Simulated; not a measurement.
# Si2P (quartet): one geometry, many settings

What do other methods and options give for Si2P (quartet) at this geometry, and how long do they take?

Method: the settings change from run to run; program: unnamed code, Gaussian basis.

31 further runs of the same task are left out: 2 for a known fault of the program, 16 that didn't finish, 13 set aside as unsound or not needed. Runs told in other sessions of the task aren't counted.

**1. The system**

The geometry is a PBE0/def2-TZVP stationary point (not a proven minimum).

3 atoms, charge 0, spin multiplicity 4.

Atoms are counted from 1 here; the program's logs count them from 0.

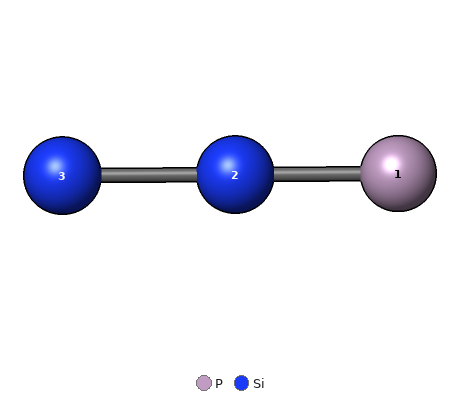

The geometry (phosphorus pink, silicon blue); atoms are numbered from 1 in the order of the file.

**2. MP2 on ROHF/cc-pVDZ**

in.yaml reads:

```yaml
crystal:
  periodic: [false, false, false]
  atoms:
    - {symbol: P, position_ang: [0.000000, 0.000000, -2.143900]}
    - {symbol: Si, position_ang: [0.000000, 0.000000, -0.041700]}
    - {symbol: Si, position_ang: [0.000000, 0.000000, 2.185600]}
basis:
  gaussian: {orbitals: cc-pVDZ}
magnetization: {spin_polarized: false, initial_magnetization: 3}
correlation: {method: mp2, electrons: outside_noble_gas}
```

The run is started by

```bash
dft run in.yaml --threads 1 --pin off --events-out ev --progress --plain --max-ram 2393MiB
```

What it wrote:

```text
Functional definition: HF
  name "HF"
  cite "Fock, Z. Phys. 61, 126 (1930) doi:10.1007/BF01340294"
  parent pbe
  exchange = exact_x
  correlation = 0
562 factors; integrals over basis functions are off by at most 7.5e-4 eV
mean field evaluation 1: about -24989.5356 eV, gradient 1.2e1 eV
mean field evaluation 2: about -24989.7800 eV, gradient 1.3e1 eV
mean field evaluation 4: about -24991.2313 eV, gradient 2.8e0 eV
mean field evaluation 8: about -24991.7145 eV, gradient 1.4e0 eV
mean field evaluation 16: about -24991.9503 eV, gradient 1.4e-2 eV
mean field evaluation 32: about -24993.0764 eV, gradient 3.3e-3 eV
mean field evaluation 64: about -24991.8586 eV, gradient 9.8e-1 eV
mean field evaluation 96: about -24992.9964 eV, gradient 1.3e0 eV
mean field evaluation 128: about -24993.0764 eV, gradient 2.8e-5 eV
mean field evaluation 160: about -24991.5429 eV, gradient 5.3e0 eV
mean field evaluation 192: about -24989.1002 eV, gradient 9.7e0 eV
mean field evaluation 224: about -24992.8874 eV, gradient 1.2e0 eV
mean field -24993.07637166 eV, -918.4786157430 hartree, gradient 1.9e-6 eV, S^2 3.750000; 9 other end points of the search recorded, 0 dependent functions left out
mean field evaluation 256: about -24992.8974 eV, gradient 6.8e-1 eV
mean field evaluation 288: about -24993.4853 eV, gradient 2.7e-4 eV
mean field evaluation 320: about -24991.9198 eV, gradient 5.6e0 eV
mean field evaluation 352: about -24990.6913 eV, gradient 2.1e0 eV
15 core orbitals not correlated: weight in the atoms' cores, before any rotation towards them, 1.000 or more for the frozen orbitals, at most 0.000 for the correlated occupied ones
reference -24993.07637166 eV, -918.4786157430 hartree; 8, 5 occupied and 31, 34 virtual orbitals, 562 factors
second order -6.40535030 eV of doubles, -0.12342292 eV of singles
Total energy: -24999.60514488 eV, -918.7185437332 hartree
```

Run time: 7 s. Hardware: 1 thread of Arm Neoverse V1, shared host.

**3. NEVPT2(5,8)/cc-pVDZ**

in.yaml: that of step 2 with these lines changed.

```diff
@@ -9,2 +9,3 @@
 magnetization: {spin_polarized: false, initial_magnetization: 3}
-correlation: {method: mp2, electrons: outside_noble_gas}
+correlation: {method: sc_nevpt2, electrons: outside_noble_gas, active_space: {window: {electrons: 5, orbitals: 8}}}
+output: {forces: true}
```

Launched as before.

What it wrote, shortened:

```text
Functional definition: HF
  name "HF"
  cite "Fock, Z. Phys. 61, 126 (1930) doi:10.1007/BF01340294"
  parent pbe
[...]
562 factors; integrals over basis functions are off by at most 7.5e-4 eV
[...]
mean field -24993.07637166 eV, -918.4786157430 hartree, gradient 1.9e-6 eV, S^2 3.750000; 9 other end points of the search recorded, 0 dependent functions left out
reference -24993.07637166 eV, -918.4786157430 hartree; 23, 20 occupied and 31, 34 virtual orbitals, 562 factors
state -24994.23200285 eV, -918.5210844058 hartree
state -24994.23200285 eV, -918.5210844058 hartree; corrected -24999.56644188 eV, -918.7171214245 hartree
state -24993.98128844 eV, -918.5118708210 hartree
state -24993.98128844 eV, -918.5118708210 hartree; corrected -24999.90628969 eV, -918.7296106011 hartree
state -24993.98128844 eV, -918.5118708210 hartree; corrected -24999.90628969 eV, -918.7296106011 hartree
state -24994.00734656 eV, -918.5128284396 hartree
state -24994.00734656 eV, -918.5128284396 hartree; corrected -24999.88348132 eV, -918.7287724087 hartree
state -24993.98128844 eV, -918.5118708210 hartree; corrected -24999.90628969 eV, -918.7296106011 hartree
[...]
WARN: the results are in doubt because another end's mean lies 0.251 eV lower, and its corrected mean 0.340 eV higher
Total energy: -24999.90628969 eV, -918.7296106011 hartree
Atom 0 at     0.000000     0.000000    -2.143900 Å, force     0.000000     0.000000    -0.864350 eV/Å
Atom 1 at     0.000000     0.000000    -0.041700 Å, force    -0.000000    -0.000000     0.338600 eV/Å
Atom 2 at     0.000000     0.000000     2.185600 Å, force     0.000000     0.000000     0.525750 eV/Å
Dipole moment:     0.000000     0.000000    -0.069340 e Å
In doubt: another end's mean lies 0.251 eV lower, and its corrected mean 0.340 eV higher
```

Wall time 32 s (1 thread of Arm Neoverse V1, shared host).

From the report: 280 determinants; active occupations 1.90, 1.00, 0.99, 0.98, 0.08, 0.03, 0.00, 0.00. Mind the lines of doubt at the end of the log.

**4. CCSD(T) on ROHF/STO-3G**

in.yaml reads:

```yaml
crystal:
  periodic: [false, false, false]
  atoms:
    - {symbol: P, position_ang: [0.000000, 0.000000, -2.143900]}
    - {symbol: Si, position_ang: [0.000000, 0.000000, -0.041700]}
    - {symbol: Si, position_ang: [0.000000, 0.000000, 2.185600]}
basis:
  gaussian: {orbitals: STO-3G}
magnetization: {spin_polarized: false, initial_magnetization: 3}
correlation: {method: ccsd_t, electrons: outside_noble_gas}
accuracy: high
```

The command is unchanged.

What it wrote, shortened:

```text
Functional definition: HF
  name "HF"
  cite "Fock, Z. Phys. 61, 126 (1930) doi:10.1007/BF01340294"
  parent pbe
[...]
471 factors; integrals over basis functions are off by at most 6.6e-9 eV
[...]
mean field -24704.84034656 eV, -907.8861371938 hartree, gradient 8.8e-9 eV, S^2 3.750000; 17 other end points of the search recorded, 0 dependent functions left out
[...]
determinant -24704.84034656 eV, -907.8861371938 hartree, with singles and doubles -24708.47555867 eV, -908.0197287749 hartree
determinant -24704.74798003 eV, -907.8827427866 hartree, with singles and doubles -24708.55420634 eV, -908.0226190236 hartree
determinant -24704.63666120 eV, -907.8786518948 hartree, with singles and doubles -24708.51171284 eV, -908.0210574160 hartree
determinant -24704.63666119 eV, -907.8786518945 hartree, with singles and doubles -24708.51170749 eV, -908.0210572196 hartree
[...]
determinant -24702.51910344 eV, -907.8008330826 hartree, with singles and doubles -24708.27421707 eV, -908.0123296074 hartree
[...]
determinant -24704.32357791 eV, -907.8671462963 hartree, with singles and doubles -24708.54860181 eV, -908.0224130607 hartree
determinant -24704.32357791 eV, -907.8671462963 hartree, with singles and doubles -24708.55552237 eV, -908.0226673867 hartree
unrestricted determinant -24705.74553978 eV, -907.9194024312 hartree, S^2 4.2831
15 core orbitals not correlated: weight in the atoms' cores, before any rotation towards them, 0.999 or more for the frozen orbitals, at most 0.000 for the correlated occupied ones
reference -24704.74798003 eV, -907.8827427866 hartree; 8, 5 occupied and 4, 7 virtual orbitals, 471 factors
second order -2.82252338 eV of doubles, -0.04886929 eV of singles
cycle   1  -3.82572467 eV  change   -2.4e-6 eV  update   6.2e-6
[...]
cycle  21  -3.82571713 eV  change   7.9e-10 eV  update  3.9e-10
perturbative correction -0.19470737 eV, -0.0071553639 hartree
Total energy: -24708.76840453 eV, -908.0304906619 hartree
```

It took 5.5 s on 1 thread of Arm Neoverse V1, shared host.

From the report: correlation -4.0204 eV; T1 0.077; largest double amplitude 0.21.

**5. CASCI(5,6)/6-31G**

in.yaml: that of step 4 with these lines changed.

```diff
@@ -7,5 +7,5 @@
 basis:
-  gaussian: {orbitals: STO-3G}
+  gaussian: {orbitals: 6-31G}
 magnetization: {spin_polarized: false, initial_magnetization: 3}
-correlation: {method: ccsd_t, electrons: outside_noble_gas}
-accuracy: high
+correlation: {active_space: {window: {electrons: 5, orbitals: 6}, fixed_orbitals: true, states: [{multiplicity: 4, weights: [1, 1, 0.5, 0.5]}], root: 0}}
+output: {forces: true}
```

The command is unchanged.

What it wrote, shortened:

```text
Functional definition: HF
  name "HF"
  cite "Fock, Z. Phys. 61, 126 (1930) doi:10.1007/BF01340294"
  parent pbe
[...]
744 factors; integrals over basis functions are off by at most 5.2e-8 eV
[...]
mean field -24989.75817724 eV, -918.3566743473 hartree, gradient 2.2e-6 eV, S^2 3.750000; 13 other end points of the search recorded, 0 dependent functions left out
reference -24989.75817724 eV, -918.3566743473 hartree; 23, 20 occupied and 16, 19 virtual orbitals, 744 factors
state -24990.58243586 eV, -918.3869652926 hartree
state -24990.53066923 eV, -918.3850629040 hartree
state -24988.84902065 eV, -918.3232634585 hartree
state -24988.80725759 eV, -918.3217286945 hartree
[...]
Total energy: -24990.58243586 eV, -918.3869652926 hartree
Atom 0 at     0.000000     0.000000    -2.143900 Å, force    -0.000000     0.000000    -2.088167 eV/Å
Atom 1 at     0.000000     0.000000    -0.041700 Å, force     0.000000    -0.000000     0.900226 eV/Å
Atom 2 at     0.000000     0.000000     2.185600 Å, force     0.000000    -0.000000     1.187942 eV/Å
Dipole moment:    -0.000000    -0.000000    -0.089557 e Å
```

It took 3.8 s on 1 thread of Arm Neoverse V1, shared host.

From the report: 45 determinants; active occupations (of the averaged states) 1.35, 1.34, 1.01, 1.01, 0.15, 0.14.

**6. CCSD(T) on ROHF/def2-SVPD**

in.yaml reads:

```yaml
crystal:
  periodic: [false, false, false]
  atoms:
    - {symbol: P, position_ang: [0.000000, 0.000000, -2.143900]}
    - {symbol: Si, position_ang: [0.000000, 0.000000, -0.041700]}
    - {symbol: Si, position_ang: [0.000000, 0.000000, 2.185600]}
basis:
  gaussian: {orbitals: def2-SVPD}
magnetization: {spin_polarized: false, initial_magnetization: 3}
correlation: {method: ccsd_t, electrons: outside_noble_gas}
output: {forces: true}
```

Launched as before.

What it wrote, shortened:

```text
Functional definition: HF
  name "HF"
  cite "Fock, Z. Phys. 61, 126 (1930) doi:10.1007/BF01340294"
  parent pbe
[...]
675 factors; integrals over basis functions are off by at most 8.4e-4 eV
[...]
mean field -24985.09943451 eV, -918.1854687096 hartree, gradient 9.0e-6 eV, S^2 3.750000; 15 other end points of the search recorded, 0 dependent functions left out
[...]
determinant -24985.09943451 eV, -918.1854687096 hartree, with singles and doubles -24992.98197966 eV, -918.4751469008 hartree
determinant -24983.91423816 eV, -918.1419135470 hartree, with singles and doubles -24992.31937866 eV, -918.4507967631 hartree
determinant -24982.66832996 eV, -918.0961272652 hartree, with singles and doubles -24990.64314391 eV, -918.3891962725 hartree
determinant -24982.59095500 eV, -918.0932837879 hartree, with singles and doubles -24990.63230739 eV, -918.3887980376 hartree
[...]
15 core orbitals not correlated: weight in the atoms' cores, before any rotation towards them, 1.000 or more for the frozen orbitals, at most 0.000 for the correlated occupied ones
reference -24985.09943451 eV, -918.1854687096 hartree; 8, 5 occupied and 49, 52 virtual orbitals, 675 factors
second order -6.66287947 eV of doubles, -0.12920323 eV of singles
cycle   1  -7.88349554 eV  change   -9.5e-4 eV  update   5.2e-3
[...]
cycle  13  -7.89022587 eV  change    6.0e-7 eV  update   3.7e-7
perturbative correction -0.47950322 eV, -0.0176214184 hartree
[...]
Total energy: -24993.46916361 eV, -918.4930505808 hartree
Atom 0 at     0.000000     0.000000    -2.143900 Å, force     0.000000    -0.000000    -0.709209 eV/Å
Atom 1 at     0.000000     0.000000    -0.041700 Å, force    -0.000000    -0.000000     0.346859 eV/Å
Atom 2 at     0.000000     0.000000     2.185600 Å, force     0.000000    -0.000000     0.362350 eV/Å
Dipole moment:     0.000000     0.000000     0.019823 e Å
```

It took 52 s on 1 thread of Arm Neoverse V1, shared host; peak memory 0.32 GiB.

From the report: correlation -8.3697 eV; T1 0.045; largest double amplitude 0.07.

**7. CCSD/def2-SVPD**

in.yaml: that of step 6 with these lines changed.

```diff
@@ -9,3 +9,3 @@
 magnetization: {spin_polarized: false, initial_magnetization: 3}
-correlation: {method: ccsd_t, electrons: outside_noble_gas}
-output: {forces: true}
+hamiltonian: {xc: {name: r2SCAN}}
+correlation: {method: ccsd, electrons: outside_noble_gas, diis_vectors: 2}
```

Same command.

What it wrote, shortened:

```text
Functional definition: r2SCAN
  name "r2SCAN"
  cite "Furness, Kaplan, Ning, Perdew & Sun, J. Phys. Chem. Lett. 11, 8208 (2020) doi:10.1021/acs.jpclett.0c02405"
  cite "Furness, Kaplan, Ning, Perdew & Sun, J. Phys. Chem. Lett. 11, 9248 (2020) doi:10.1021/acs.jpclett.0c03077"
  parent r2scan
[...]
675 factors; integrals over basis functions are off by at most 8.4e-4 eV
[...]
mean field -25029.82820597 eV, -919.8292207425 hartree, gradient 2.6e-6 eV, S^2 3.750000; 9 other end points of the search recorded, 0 dependent functions left out
[...]
unrestricted determinant -24984.91072995 eV, -918.1785339451 hartree, S^2 4.6740
15 core orbitals not correlated: weight in the atoms' cores, before any rotation towards them, 1.000 or more for the frozen orbitals, at most 0.000 for the correlated occupied ones
reference -24984.57566843 eV, -918.1662206610 hartree; 8, 5 occupied and 49, 52 virtual orbitals, 675 factors
second order -7.26757315 eV of doubles, -0.41145226 eV of singles
cycle   1  -7.85262459 eV  change   -1.7e-1 eV  update   1.2e-1
[...]
cycle  19  -8.27890629 eV  change   -3.5e-6 eV  update   1.2e-5
Total energy: -24992.85457472 eV, -918.4704648557 hartree
```

It took 32 s on 1 thread of Arm Neoverse V1, shared host.

From the report: correlation -8.2789 eV; T1 0.029; largest double amplitude 0.07. The orbitals are Kohn-Sham ones, so correlation energy and T1 don't compare with those on Hartree-Fock orbitals.

**8. MRCISD+Q(3,5)/6-31G**

in.yaml reads:

```yaml
crystal:
  periodic: [false, false, false]
  atoms:
    - {symbol: P, position_ang: [0.000000, 0.000000, -2.143900]}
    - {symbol: Si, position_ang: [0.000000, 0.000000, -0.041700]}
    - {symbol: Si, position_ang: [0.000000, 0.000000, 2.185600]}
basis:
  gaussian: {orbitals: 6-31G}
magnetization: {spin_polarized: false, initial_magnetization: 3}
correlation: {method: fic_mrcisd_q, electrons: outside_noble_gas, active_space: {window: {electrons: 3, orbitals: 5}, states: [{multiplicity: 4, weights: [1, 1, 0.5]}]}}
accuracy: high
```

The command is unchanged.

What it wrote, shortened:

```text
Functional definition: HF
  name "HF"
  cite "Fock, Z. Phys. 61, 126 (1930) doi:10.1007/BF01340294"
  parent pbe
[...]
762 factors; integrals over basis functions are off by at most 3.2e-9 eV
[...]
mean field -24989.75817726 eV, -918.3566743479 hartree, gradient 1.9e-8 eV, S^2 3.750000; 13 other end points of the search recorded, 0 dependent functions left out
reference -24989.75817726 eV, -918.3566743479 hartree; 23, 20 occupied and 16, 19 virtual orbitals, 762 factors
state -24989.93855169 eV, -918.3633029860 hartree
state -24987.88526040 eV, -918.2878459227 hartree
state -24987.50682907 eV, -918.2739388280 hartree
contracted CI cycle   1: correlation 0.00000000 eV, 0.0000000000 hartree, residual 1.08e1 eV
contracted CI cycle   2: correlation -3.26334156 eV, -0.1199255904 hartree, residual 2.42e0 eV
[...]
contracted CI cycle  13: correlation -3.46939804 eV, -0.1274980265 hartree, residual 3.54e-4 eV
contracted CI cycle  14: correlation -3.46939805 eV, -0.1274980267 hartree, residual 1.58e-4 eV
contracted CI cycle  15: correlation -3.46939805 eV, -0.1274980268 hartree, residual 6.63e-5 eV
contracted CI cycle  16: correlation -3.46939805 eV, -0.1274980268 hartree, residual 2.89e-5 eV
contracted CI cycle  17: correlation -3.46939805 eV, -0.1274980268 hartree, residual 1.28e-5 eV
contracted CI cycle  18: correlation -3.46939805 eV, -0.1274980268 hartree, residual 4.78e-6 eV
contracted CI cycle  19: correlation -3.46939805 eV, -0.1274980268 hartree, residual 1.90e-6 eV
contracted CI cycle  20: correlation -3.46939805 eV, -0.1274980268 hartree, residual 8.47e-7 eV
contracted CI cycle  21: correlation -3.46939805 eV, -0.1274980268 hartree, residual 4.14e-7 eV
state -24987.50682907 eV, -918.2739388280 hartree; corrected -24991.60790001 eV, -918.4246504052 hartree
Total energy: -24992.94755903 eV, -918.4738819660 hartree
```

Wall time 7.5 s (1 thread of Arm Neoverse V1, shared host).

From the report: 6 determinants; active occupations (of the averaged states) 1.00, 0.88, 0.52, 0.49, 0.11.

**9. All runs side by side**

 † marks a result that the program doubts.

```tsv
level	correlated	functions	energy (eV)	time
MP2 on ROHF/cc-pVDZ	outside noble gas	54	-24999.6051	7 s
NEVPT2(5,8)/cc-pVDZ †	outside noble gas	54	-24999.9063	32 s
CCSD(T) on ROHF/STO-3G	outside noble gas	27	-24708.7684	5.5 s
CASCI(5,6)/6-31G (lowest root of an average)		39	-24990.5824	3.8 s
CCSD(T) on ROHF/def2-SVPD	outside noble gas	72	-24993.4692	52 s
CCSD/def2-SVPD (on r2SCAN orbitals)	outside noble gas	72	-24992.8546	32 s
MRCISD+Q(3,5)/6-31G (mean of several states)	outside noble gas	39	-24992.9476	7.5 s
```

**10. Outcome**

| quantity | value |
| --- | --- |
| runs | 7 |
| quickest | CASCI(5,6)/6-31G (lowest root of an average), 3.8 s |
| slowest | CCSD(T) on ROHF/def2-SVPD, 52 s |

**Reading.** Total energies in different bases, with other cores or another treatment of relativity can't be set against each other. CCSD(T) on ROHF/def2-SVPD took 13 times as long as CASCI(5,6)/6-31G (lowest root of an average); the jobs differ in more than the method.
